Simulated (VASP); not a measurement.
# Where the states of HfPbO₃ lie

HfPbO₃ in the cubic space group Pm3̄m, a = 4.128 Å. Computed with optB86b-vdW in VASP (8 × 8 × 8 k-points). The cell was relaxed with optB86b-vdW. Zero is the top of the valence band.

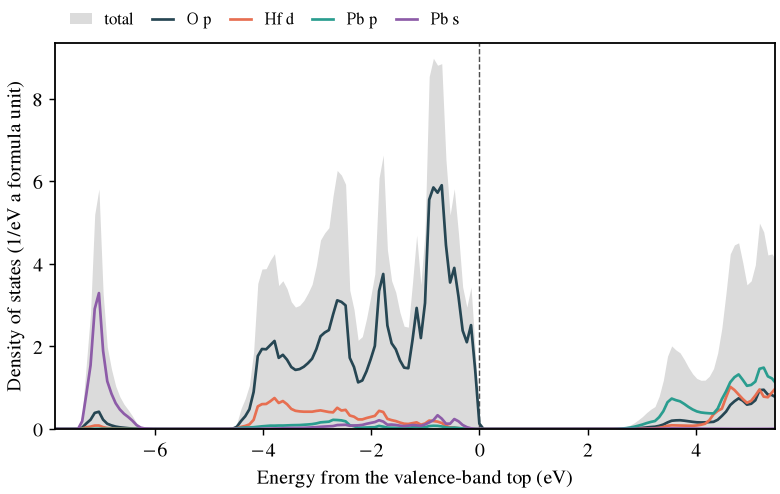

**How wide is the gap?** 2.46 eV.

**Which orbitals make up the uppermost eV of the valence band?** Mostly O p (about 65 %).

**And the first eV of empty states?** Mainly Pb p (about 35 %).

Gaps from optB86b-vdW tend to be too small. Just above the gap the states are so sparse that the curve seems empty up to about 2.8 eV. The curves by orbital and the shares of the total count only what lies inside spheres round the atoms; the rest lies between them. Spin–orbit coupling is left out; with Pb and Hf in the crystal it would split and shift some of these bands, gaps included.

Measured cost: 69 s on 4 MPI ranks of Intel Xeon Platinum 8488C (Sapphire Rapids), shared host (VASP, SCF and DOS, optB86b-vdW, HfPbO3, 5 atoms, k-mesh 8×8×8, cutoff 520 eV).
